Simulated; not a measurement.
# Band structure of ZnO

A slab with the composition ZnO, 9.4 Å thick; a = 3.249 Å and b = 5.206 Å in the plane. The plot shows bands taken from an LDA calculation by the program (a plane-wave cutoff of 420 eV and 10 × 6 × 1 k-points). Dots are the computed points. Zero is the top of the valence band.

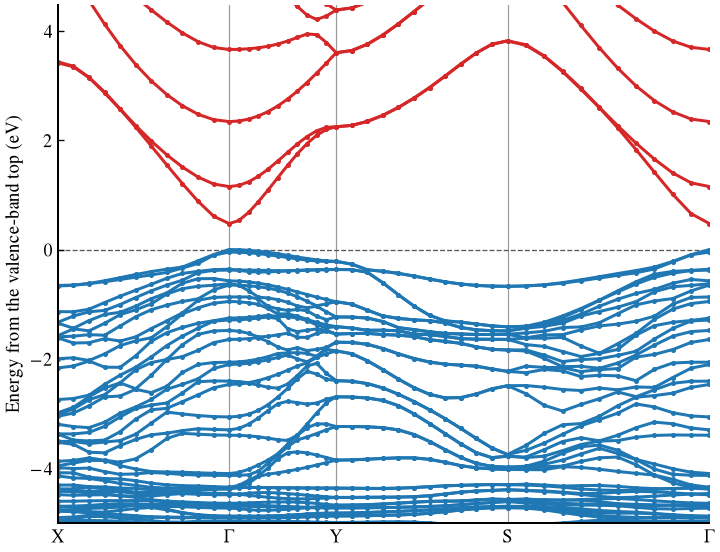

Both band edges lie at Γ on this path. The smallest gap on the path, 0.47 eV, is a vertical one to within 0.01 eV. Gaps from LDA tend to fall short of measured ones, often by a third or more.

| point | highest filled (eV) | lowest empty (eV) | difference (eV) |
| --- | --- | --- | --- |
| X | −0.66 | 3.42 | 4.07 |
| Γ | 0.00 | 0.47 | 0.47 |
| Y | −0.22 | 2.25 | 2.46 |
| S | −0.67 | 3.82 | 4.49 |

Run time: 1.7 min on 4 threads of Arm Neoverse V1, shared host (SCF and bands, LDA, ZnO, 16 atoms, k-mesh 10×6×1, cutoff 420 eV).
